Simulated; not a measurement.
# A test for a periodic distortion in a T-VS2 monolayer in a cell of 4 units, part 2 of 4

Aim: test whether a periodic distortion survives relaxation in a T-VS2 monolayer in a cell of 4 units, and see what it does to the bands.

DFT, PBEsol, plane-wave PAW, default files, scalar-relativistic.

So far, work function, upper face (eV): step 2 (the plain sheet) 5.64.

**3. Relaxation**

System of this step: VS2. The cell holds 12 atoms: 8 S and 4 V. Its edges and angles: a = 6.539 Å, b = 6.539 Å, c = 17.840 Å, α = 90.0°, β = 90.0°, γ = 120.0°. It derives from VS2. How the cell was made: rattled sheet; phase: T; cells: 4; start displacement (Å): 0.12. Regions: L1, 4 atoms (4 S); L2, 4 atoms (4 V); L3, 4 atoms (4 S). Vacuum lies along c.

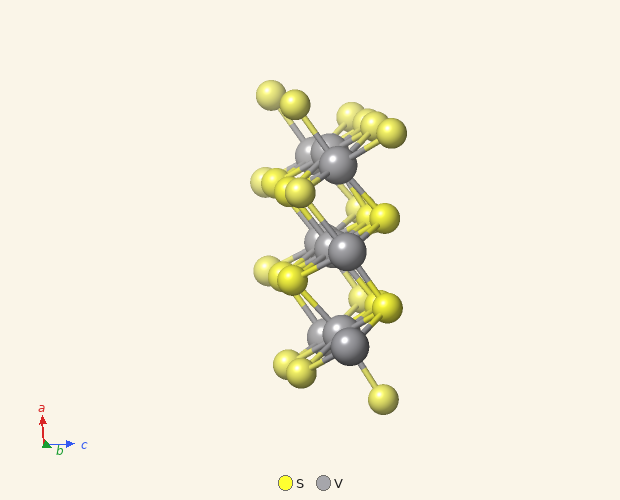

The cell of this step (sulfur yellow, vanadium grey). Some periodic images of atoms are drawn too.

Random displacements break the small cell's symmetry, so a distortion can grow if it lowers the energy.

Input file input.yaml:

```yaml
crystal:
  lattice:
    - [6.539330456, 0.0, 0.0]
    - [-3.269665228, 5.663226298, 0.0]
    - [0.0, 0.0, 17.8404779263]
  atoms:
    - { symbol: S, position: [0.17305899, 0.34626413, 0.58251742] }
    - { symbol: S, position: [0.67722225, 0.83306205, 0.58155334] }
    - { symbol: S, position: [0.65179345, 0.31700935, 0.57918489] }
    - { symbol: S, position: [0.18442063, 0.85334213, 0.57487747] }
    - { symbol: V, position: [0.02448551, 0.51096185, 0.50372493], spin: 2.0 }
    - { symbol: V, position: [0.50316832, 0.00757525, 0.50258134], spin: 2.0 }
    - { symbol: V, position: [0.49323949, 0.49385226, 0.49954967], spin: 2.0 }
    - { symbol: V, position: [-0.01954486, 0.00181778, 0.49644146], spin: 2.0 }
    - { symbol: S, position: [0.8179818, 0.66488377, 0.41942059] }
    - { symbol: S, position: [0.32317915, 0.15932037, 0.41928046] }
    - { symbol: S, position: [0.83828298, 0.15893439, 0.41825024] }
    - { symbol: S, position: [0.33027209, 0.67613882, 0.41412982] }
magnetization:
  spin_polarized: true
kpoints:
  mp_grid: { grid: [6, 6, 1] }
scf:
  occupations: { method: fermi_dirac, width: 0.02 }
  n_extra_bands: 11
hamiltonian:
  xc: pbesol
  pseudopotentials: { kind: paw }
output:
  forces: true
  write_potential: true
  volumetric_format: []
relax:
  f_tol: 0.015
  max_steps: 90
```

The run is started by

```sh
$ dft run input.yaml --threads 8 --pin off --max-ram 14336MiB --backend cpu --events-out ev --progress --plain --runs-dir out
```

Numbers of over 12 decimals in the logs are rounded to 6 here.

Output:

```text
Warning: the band count 61 (scf.n_extra_bands) hosts the net moment |M| = 8.0000 μB (N_el = 100) but caps the reachable moment at 2·n_bands − N_el = 22.0000 μB, below the 66 bands that the automatic rule leaves for it — a moment growing past the seed, or the majority channel's smearing tail, pins there with fewer empty majority states than that count leaves; raise or omit scf.n_extra_bands unless the cap is intended
[...]
Crystal: 12 atoms, lattice volume = 660.699 Å³
Basis set: ecut = 420 eV, 12863 PW (Γ), exchange–correlation on 90×90×240 points (8 copies of the dense FFT grid, shifted against one another)
Bands: 61, of which v1, the nominal top of the filled ones, is band 50 counted from 1 (49 counted from 0)
Symmetry: 1 space group operations
[...]
k-points: 20 of 36 (time reversal used)
[...]
Starting moments: Σ|m| = 8 μB on 4 of 12 sites
[...]
SCF iter   1: F=—  HF=-18633.013295 eV  |F-HF|=—  |Δ(HF+E_count)|=         —  Δρ=3.18e-2 (↑3.18e-2 ↓1.53e-2)  dr2=9.75e0  dr2_m=1.79e0  M=4.000 μB ∫|m|=5.959 μB  β_m=0.30  ethr=3.10e-3  ⟨swp⟩=8.1  Hψ=10622  notcnv=0
[...]
SCF iter  12: F=-18630.459146 eV  HF=-18630.459147 eV  |F-HF|=1.65e-6  |Δ(HF+E_count)|=   1.67e-6  Δρ=1.09e-5 (↑1.09e-5 ↓7.20e-6)  dr2=2.05e-6  dr2_m=1.02e-7  M=2.859 μB ∫|m|=3.634 μB  ethr=2.61e-9  ⟨swp⟩=9.0  Hψ=19797  notcnv=0
SCF 1 converged in 12 iterations: F = -18630.459146 eV  dr2 = 2.05e-6
[...]
relax step   1: F+E_penalty+E_count = -18630.45914561 eV  Δ(F+E_penalty+E_count) = +0.000e0 eV  max|allowed force component| = 1.253e0 eV/Å  Δτ_max = 0.0000 Å  (12 SCF iters, dr2 threshold 5.63e-6 eV, accepted)
[...]
Starting moments: Σ|m| = 8 μB on 4 of 12 sites; this step starts from the density that it was given
[...]
iter 1 solved again at ethr=8.49e-5 eV; its pass at ethr=3.10e-3 eV (dr2=8.49e-2 eV) is discarded
[...]
SCF iter   6: F=-18630.836401 eV  HF=-18630.836413 eV  |F-HF|=1.12e-5  |Δ(HF+E_count)|=   2.33e-5  Δρ=3.24e-5 (↑3.24e-5 ↓2.57e-5)  dr2=1.65e-5  dr2_m=2.98e-6  M=2.868 μB ∫|m|=3.570 μB  ethr=3.15e-8  ⟨swp⟩=9.8  Hψ=21203  notcnv=0
SCF 2 converged in 6 iterations: F = -18630.836401 eV  dr2 = 1.65e-5
relax step   2: F+E_penalty+E_count = -18630.83640146 eV  Δ(F+E_penalty+E_count) = -3.773e-1 eV  max|allowed force component| = 5.875e-1 eV/Å  Δτ_max = 0.1276 Å  (6 SCF iters, dr2 threshold 9.82e-5 eV, accepted)
SCF iter   1: F=—  HF=-18630.854033 eV  |F-HF|=—  |Δ(HF+E_count)|=         —  Δρ=7.64e-3 (↑7.64e-3 ↓6.23e-3)  dr2=1.75e-1  dr2_m=2.49e-1  M=2.809 μB ∫|m|=3.519 μB  β_m=0.30  ethr=4.88e-4  ⟨swp⟩=5.1  Hψ=7530  notcnv=0  defer=39
[...]
SCF iter   7: F=-18630.936678 eV  HF=-18630.936683 eV  |F-HF|=4.48e-6  |Δ(HF+E_count)|=   2.01e-6  Δρ=1.95e-5 (↑1.71e-5 ↓1.95e-5)  dr2=6.46e-6  dr2_m=5.66e-7  M=2.826 μB ∫|m|=3.560 μB  ethr=2.16e-8  ⟨swp⟩=10.2  Hψ=21811  notcnv=0
SCF 3 converged in 7 iterations: F = -18630.936678 eV  dr2 = 6.46e-6
[...]
relax step   3: F+E_penalty+E_count = -18630.93667812 eV  Δ(F+E_penalty+E_count) = -1.003e-1 eV  max|allowed force component| = 3.459e-2 eV/Å  Δτ_max = 0.1226 Å  (7 SCF iters, dr2 threshold 2.16e-5 eV, accepted)
SCF iter   1: F=—  HF=-18630.937032 eV  |F-HF|=—  |Δ(HF+E_count)|=         —  Δρ=2.79e-4 (↑2.79e-4 ↓2.18e-4)  dr2=2.05e-4  dr2_m=3.19e-4  M=2.825 μB ∫|m|=3.555 μB  β_m=0.65  ethr=4.07e-6  ⟨swp⟩=2.0  Hψ=4952  notcnv=0  defer=48
[...]
spin=Collinear: Resta preconditioning applied to the charge; magnetization (m = ρ↑ − ρ↓) channel mixes plain (no charge-response kernel on spin).
SCF iter   2: F=—  HF=-18630.936927 eV  |F-HF|=—  |Δ(HF+E_count)|=   1.06e-4  Δρ=9.84e-5 (↑9.84e-5 ↓9.64e-5)  dr2=3.58e-5  dr2_m=4.77e-5  M=2.825 μB ∫|m|=3.555 μB  β_m=0.63  ethr=2.05e-7  ⟨swp⟩=3.0  Hψ=5791  notcnv=0  defer=48
[...]
SCF iter   9: F=-18630.937033 eV  HF=-18630.937033 eV  |F-HF|=9.95e-9  |Δ(HF+E_count)|=   4.56e-9  Δρ=5.76e-7 (↑5.76e-7 ↓3.68e-7)  dr2=1.08e-8  dr2_m=1.76e-10  M=2.825 μB ∫|m|=3.553 μB  ethr=3.59e-11  ⟨swp⟩=7.0  Hψ=14336  notcnv=0
SCF 4 converged in 9 iterations: F = -18630.937033 eV  dr2 = 1.08e-8
relax step   4: F+E_penalty+E_count = -18630.93703290 eV  Δ(F+E_penalty+E_count) = -3.548e-4 eV  max|allowed force component| = 5.175e-3 eV/Å  Δτ_max = 0.0041 Å  (9 SCF iters, accepted)
NSCF: frozen V_eff on 20 k-points
the band table was solved once a step of the walk had ended and its energy, with any forces and stress, was formed, with the checks that follow a solve (12777 applications of the Hamiltonian). They found nothing against the state; the energy, forces and stress were not computed again (output.eigenvalues in the input reference)
[...]
SCF converged after 9 iterations
Magnetization: 2.8248 μB (51.4124 up, 48.5876 down)
Absolute magnetization: 3.5515 μB (∫|ρ↑−ρ↓|, with the PAW one-centre terms)
[...]
Per-site moments (μB) at R_I (Å): [(-0.026919, 0.972568), (-0.026960, 0.972541), (-0.026979, 0.972574), (-0.026977, 0.972632), (0.628822, 0.972450), (0.628953, 0.972662), (0.629004, 0.972513), (0.628789, 0.972541), (-0.026989, 0.972715), (-0.026958, 0.972513), (-0.026944, 0.972541), (-0.026929, 0.972450)]
Free energy (F): -18630.937033 eV
[...]
Internal energy: -18630.928136 eV  (E = F + TS)
E sigma→0 (E₀):  -18630.932584 eV
Entropy (-TS):   -0.008897 eV (-0.741 meV/atom)
Fermi energy:    -1.009659 eV
[...]
--- Forces (eV/Å), atoms counted from 1 ---
  atom   1  S      0.00109075    -0.00003714     0.00431806
  atom   2  S     -0.00032434    -0.00110365     0.00340333
  atom   3  S      0.00106927     0.00006750    -0.00080137
  atom   4  S     -0.00060437     0.00118555     0.00081777
  atom   5  V     -0.00227975     0.00041882     0.00021667
  atom   6  V     -0.00061339     0.00046477     0.00169945
  atom   7  V      0.00151182     0.00130870    -0.00037588
  atom   8  V      0.00102524    -0.00176813    -0.00101497
  atom   9  S      0.00011645    -0.00154532    -0.00029821
  atom  10  S     -0.00115987    -0.00077286    -0.00019567
  atom  11  S     -0.00128050     0.00134762    -0.00259453
  atom  12  S      0.00144751     0.00043485    -0.00517513
  max |Σ_I F_I| component: 1.17e-6 eV/Å
--- Band table (eV; the first three rows and the last of 40) ---
  k-point 0 ↑: bands = [... 46 lower, -1.8996, -1.8995, -1.8995, -1.5984, -1.5984, -0.9579, -0.8247, -0.8246, ... 7 higher]
  k-point 1 ↑: bands = [... 46 lower, -2.0674, -1.8796, -1.8573, -1.5058, -1.5053, -1.2189, -0.5916, -0.5900, ... 7 higher]
  k-point 2 ↑: bands = [... 46 lower, -2.2985, -2.2863, -1.7613, -1.3874, -1.0903, -1.0899, -0.4974, -0.4973, ... 7 higher]
  k-point 19 ↓: bands = [... 46 lower, -2.3435, -2.3424, -1.0020, -1.0019, -0.2696, -0.2692, 0.1147, 0.1148, ... 7 higher]
--- Relaxed structure (4 steps of the walk, 4 accepted, 0 SCFs on fresh bases) ---
  F+E_penalty+E_count = -18630.93703290 eV   max|allowed force component| = 5.175e-3 eV/Å
  atoms:
    - { symbol: S, position: [0.166442, 0.335268, 0.578489] }
    - { symbol: S, position: [0.666508, 0.835302, 0.578479] }
    - { symbol: S, position: [0.666410, 0.335257, 0.578517] }
    - { symbol: S, position: [0.166463, 0.835226, 0.578500] }
    - { symbol: V, position: [-0.000197857, 0.501929, 0.499292] }
    - { symbol: V, position: [0.499810, 0.00196682, 0.499292] }
    - { symbol: V, position: [0.499766, 0.501835, 0.499291] }
    - { symbol: V, position: [-0.000187264, 0.0019735, 0.499295] }
    - { symbol: S, position: [0.833143, 0.668635, 0.420085] }
    - { symbol: S, position: [0.333195, 0.168633, 0.420069] }
    - { symbol: S, position: [0.833140, 0.168555, 0.420089] }
    - { symbol: S, position: [0.333069, 0.668581, 0.420113] }
```

It took 90 s on 8 threads of Arm Neoverse V2, shared host; peak memory 2.4 GiB.

Relaxation path:

| step | energy less that of the first step (eV) | largest force component (eV/Å) |
| --- | --- | --- |
| 1 | 0.0000 | 1.2534 |
| 2 | -0.3773 | 0.5875 |
| 3 | -0.4775 | 0.0346 |
| 4 | -0.4779 | 0.0052 |

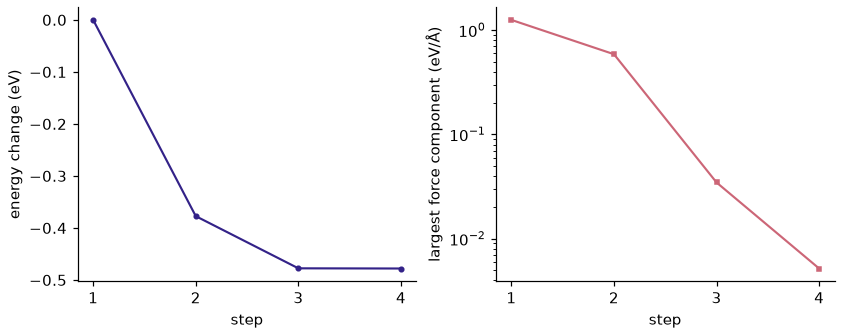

Energy and largest force along the relaxation.

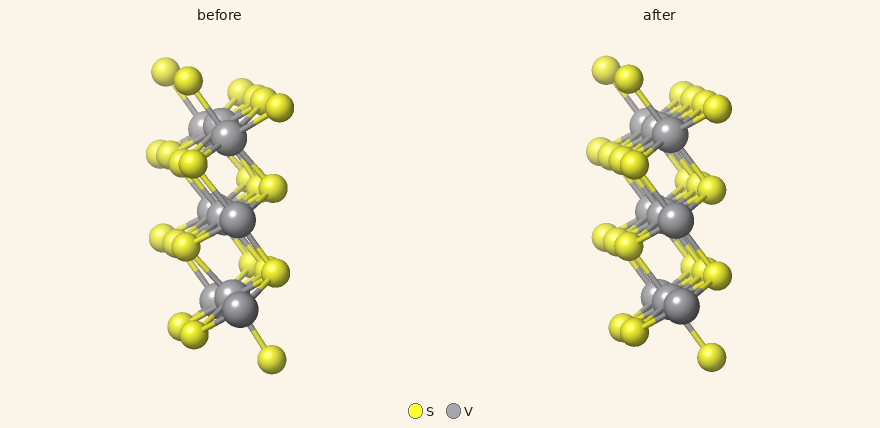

The structure before and after the relaxation, drawn at the same scale.

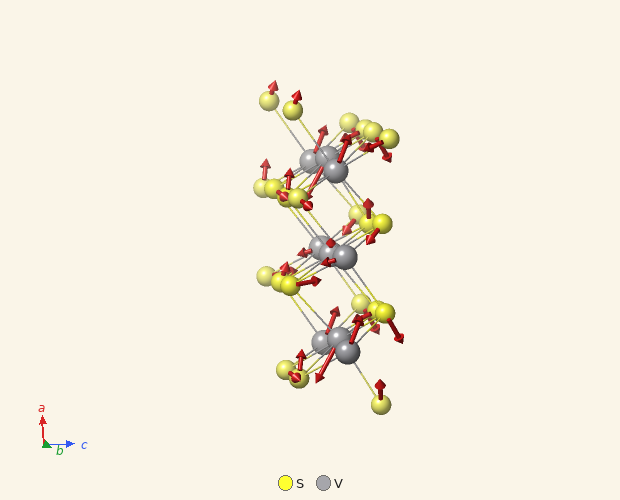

Displacements in the relaxation, exaggerated; the longest in the cell stands for 0.16 Å. Some periodic images of atoms are drawn too.

The atoms that moved most (Å):

| atom | dx | dy | dz | length |
| --- | --- | --- | --- | --- |
| V5 | -0.132 | -0.051 | -0.079 | 0.162 |
| V8 | 0.126 | 0.001 | 0.051 | 0.136 |
| S4 | -0.058 | -0.103 | 0.065 | 0.135 |
| S12 | 0.043 | -0.043 | 0.107 | 0.123 |
| S3 | 0.036 | 0.103 | -0.012 | 0.110 |
| S2 | -0.077 | 0.013 | -0.055 | 0.096 |
| S1 | -0.007 | -0.062 | -0.072 | 0.095 |
| S11 | -0.065 | 0.054 | 0.033 | 0.091 |

Numbers from this step:

| Property | Result |
| --- | --- |
| free energy | -18630.9370 eV |
| energy at zero smearing | -18630.9326 eV |
| smearing term TS | 0.008897 eV |
| Fermi energy | -1.010 eV |
| magnetization | 2.825 μB |
| absolute magnetization | 3.552 μB |
| symmetry operations | 1 |
| work function, upper face | 5.599 eV |
| work function, lower face | 5.599 eV |

The relaxation ends 40 meV an atom lower, with a largest force component of 0.0052 eV/Å.

**4. Unfolding onto the small cell**

The supercell folds the bands of 4 small cells together. Projecting each state on the small cell's wave vectors undoes that and gives the initial-state part of what angle-resolved photoemission maps, without matrix elements.

Input file input.yaml:

```yaml
crystal:
  lattice:
    - [6.539330456, 0.0, 0.0]
    - [-3.269665228, 5.663226298, 0.0]
    - [0.0, 0.0, 17.8404779263]
  atoms:
    - { symbol: S, position: [0.1664422452, 0.335268468, 0.578489093] }
    - { symbol: S, position: [0.6665077203, 0.8353019131, 0.5784787852] }
    - { symbol: S, position: [0.6664102965, 0.3352574785, 0.5785171934] }
    - { symbol: S, position: [0.1664628492, 0.8352259009, 0.5785003964] }
    - { symbol: V, position: [-0.0001978574, 0.5019288539, 0.4992922776], spin: 2.0 }
    - { symbol: V, position: [0.4998097739, 0.0019668166, 0.4992917638], spin: 2.0 }
    - { symbol: V, position: [0.4997656204, 0.501835025, 0.4992906316], spin: 2.0 }
    - { symbol: V, position: [-0.000187264, 0.001973495, 0.4992946648], spin: 2.0 }
    - { symbol: S, position: [0.8331431565, 0.6686351204, 0.4200854053] }
    - { symbol: S, position: [0.3331950542, 0.1686325393, 0.420069443] }
    - { symbol: S, position: [0.8331395127, 0.1685552599, 0.4200893797] }
    - { symbol: S, position: [0.3330686925, 0.6685812792, 0.4201125962] }
magnetization:
  spin_polarized: true
kpoints:
  mp_grid: { grid: [12, 12, 1] }
scf:
  occupations: { method: fermi_dirac, width: 0.02 }
  n_extra_bands: 11
hamiltonian:
  xc: pbesol
  pseudopotentials: { kind: paw }
output:
  forces: true
  write_potential: true
  volumetric_format: []
  efg: { contact_densities: true }
  dos:
    projected: true
    de: 0.05
    e_range: [-30, 12]
    method: { smearing: { sigma: 0.15, scheme: gaussian } }
  eigenstates:
    kpoints:
      - [-0.33333333, -0.33333333, 0.0]
      - [-0.375, -0.375, 0.0]
      - [-0.41666667, -0.41666667, 0.0]
      - [-0.45833333, -0.45833333, 0.0]
      - [0.5, 0.5, 0.0]
      - [0.45833333, 0.45833333, 0.0]
      # [... 29 more points ...]
      - [-0.25, 0.5, 0.0]
      - [-0.29166667, -0.41666667, 0.0]
    e_range: [-4.0, 2.5]
    unfold: { supercell_matrix: [[2, 0, 0], [0, 2, 0], [0, 0, 1]] }
```

Output:

```text
[...]
Crystal: 12 atoms, lattice volume = 660.699 Å³
Basis set: ecut = 420 eV, 12863 PW (Γ), exchange–correlation on 90×90×240 points (8 copies of the dense FFT grid, shifted against one another)
Bands: 61, of which v1, the nominal top of the filled ones, is band 50 counted from 1 (49 counted from 0)
Symmetry: 1 space group operations
[...]
k-points: 74 of 144 (time reversal used)
[...]
Starting moments: Σ|m| = 8 μB on 4 of 12 sites
[...]
SCF iter   1: F=—  HF=-18636.459148 eV  |F-HF|=—  |Δ(HF+E_count)|=         —  Δρ=4.27e-2 (↑4.27e-2 ↓1.76e-2)  dr2=1.11e1  dr2_m=4.14e0  M=2.520 μB ∫|m|=3.661 μB  β_m=0.30  ethr=3.10e-3  ⟨swp⟩=7.8  Hψ=39292  notcnv=0
[...]
SCF iter  12: F=-18630.949951 eV  HF=-18630.949951 eV  |F-HF|=1.60e-10  |Δ(HF+E_count)|=  4.15e-10  Δρ=6.57e-7 (↑6.57e-7 ↓4.73e-7)  dr2=1.01e-8  dr2_m=3.24e-10  M=2.408 μB ∫|m|=3.086 μB  ethr=2.53e-11  ⟨swp⟩=14.1  Hψ=67736  notcnv=0
SCF 1 converged in 12 iterations: F = -18630.949951 eV  dr2 = 1.01e-8
[...]
SCF converged after 12 iterations
Magnetization: 2.4084 μB (51.2042 up, 48.7958 down)
Absolute magnetization: 3.0843 μB (∫|ρ↑−ρ↓|, with the PAW one-centre terms)
[...]
Per-site moments (μB) at R_I (Å): [(-0.025929, 0.972568), (-0.025966, 0.972541), (-0.025980, 0.972574), (-0.025979, 0.972632), (0.543787, 0.972450), (0.543874, 0.972662), (0.543941, 0.972513), (0.543756, 0.972541), (-0.025992, 0.972715), (-0.025960, 0.972513), (-0.025949, 0.972541), (-0.025939, 0.972450)]
Free energy (F): -18630.949951 eV
[...]
Internal energy: -18630.940696 eV  (E = F + TS)
E sigma→0 (E₀):  -18630.945324 eV
Entropy (-TS):   -0.009254 eV (-0.771 meV/atom)
Fermi energy:    -1.040990 eV
[...]
--- Forces (eV/Å), atoms counted from 1 ---
  atom   1  S      0.00112959    -0.00008886     0.00748941
  atom   2  S     -0.00044040    -0.00121137     0.00675467
  atom   3  S      0.00121854     0.00009065     0.00233613
  atom   4  S     -0.00069009     0.00133626     0.00407956
  atom   5  V     -0.00222937     0.00045833     0.00013074
  atom   6  V     -0.00042839     0.00006990     0.00174430
  atom   7  V      0.00131147     0.00185888    -0.00039089
  atom   8  V      0.00101385    -0.00199197    -0.00094017
  atom   9  S      0.00014356    -0.00158624    -0.00358229
  atom  10  S     -0.00129892    -0.00086327    -0.00330239
  atom  11  S     -0.00133858     0.00149886    -0.00580651
  atom  12  S      0.00160858     0.00042949    -0.00850710
  max |Σ_I F_I| component: 5.46e-6 eV/Å
--- PAW observables at the nuclei: V_zz in 10²¹ V/m², potentials from the cell's mean, atoms counted from 1 ---
  atom   1  S  V_zz =    -5.207805   η = 0.0005   by run symmetry: allowed
            electrostatic potential = -1623.998736 V   contact ρ = 19704.070463 e/Å³   contact ρ_s (e/Å³): all electrons +0.068042, valence +0.053133
  atom   2  S  V_zz =    -5.211416   η = 0.0017   by run symmetry: allowed
[...]
atom   3  S  V_zz =    -5.207517   η = 0.0018   by run symmetry: allowed
[...]
atom   4  S  V_zz =    -5.209818   η = 0.0008   by run symmetry: allowed
[...]
atom   5  V  V_zz =    -4.957823   η = 0.0002   by run symmetry: allowed
[...]
atom   6  V  V_zz =    -4.957882   η = 0.0003   by run symmetry: allowed
[...]
atom   7  V  V_zz =    -4.957643   η = 0.0002   by run symmetry: allowed
[...]
atom   8  V  V_zz =    -4.957965   η = 0.0006   by run symmetry: allowed
[...]
atom   9  S  V_zz =    -5.210408   η = 0.0003   by run symmetry: allowed
[...]
atom  10  S  V_zz =    -5.206702   η = 0.0022   by run symmetry: allowed
[...]
atom  11  S  V_zz =    -5.208401   η = 0.0007   by run symmetry: allowed
[...]
atom  12  S  V_zz =    -5.210600   η = 0.0017   by run symmetry: allowed
[...]
--- Band table (eV; the first three rows and the last of 148) ---
  k-point 0 ↑: bands = [... 46 lower, -1.8702, -1.8702, -1.8701, -1.5625, -1.5625, -0.9244, -0.8250, -0.8249, ... 7 higher]
  k-point 1 ↑: bands = [... 46 lower, -1.8586, -1.7232, -1.7226, -1.6862, -1.6545, -1.0743, -0.7445, -0.6638, ... 7 higher]
  k-point 2 ↑: bands = [... 46 lower, -2.0468, -1.8530, -1.8277, -1.4801, -1.4796, -1.1905, -0.5819, -0.5558, ... 7 higher]
  k-point 73 ↓: bands = [... 46 lower, -2.3479, -2.3468, -1.0516, -1.0515, -0.3240, -0.3236, 0.0699, 0.0700, ... 7 higher]
```

It took 2.7 min on 8 threads; peak memory 4.4 GiB; 21 min of CPU time.

Numbers from this step:

```yaml
free_energy: -18630.9500 eV
energy_at_zero_smearing: -18630.9453 eV
smearing_term_ts: 0.009254 eV
fermi_energy: -1.041 eV
magnetization: 2.408 μB
absolute_magnetization: 3.084 μB
share_of_occupied_states_in_no_projected_shell: 0.0115 of the occupied states in the window
dos_at_the_fermi_level: 6.63 states/eV/cell
work_function_upper_face: 5.630 eV
work_function_lower_face: 5.630 eV
```

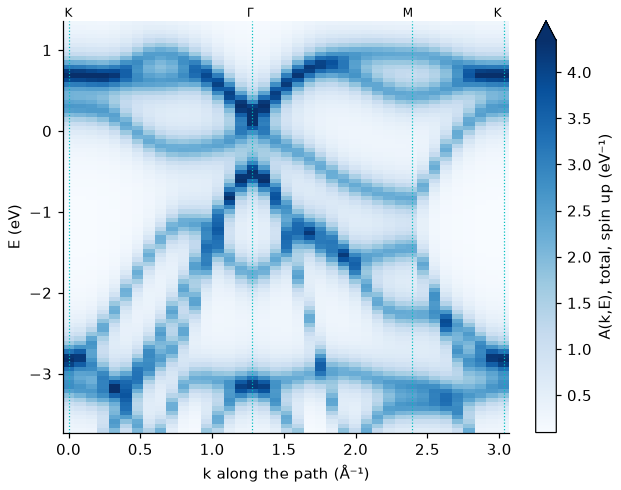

A(k,E), total, spin up over k along the path and E. Zero: Fermi level.

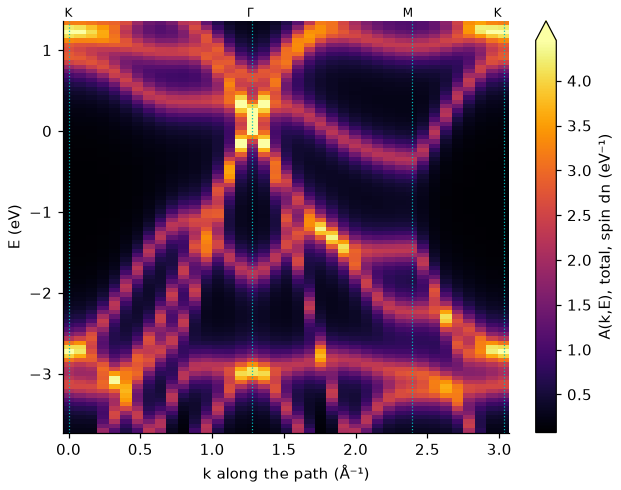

A(k,E), total, spin dn over k along the path and E. Zero: Fermi level.

[end of part 2 of 4]

[Logs are printed without paths, hosts, clocks, repeated set-up lines and the standing remarks that a program may print on its own settings, such as how far it seeks lower states.]

[Hosts, paths, dates, database ids (printed as entryN), source tags and the programs' standing remarks are cut or masked in the printed files.]

[Maps of the electrostatic potential energy from the program leave out the sawtooth potential of an applied field or a dipole correction, so their vacuum need not be flat; work functions include it.]
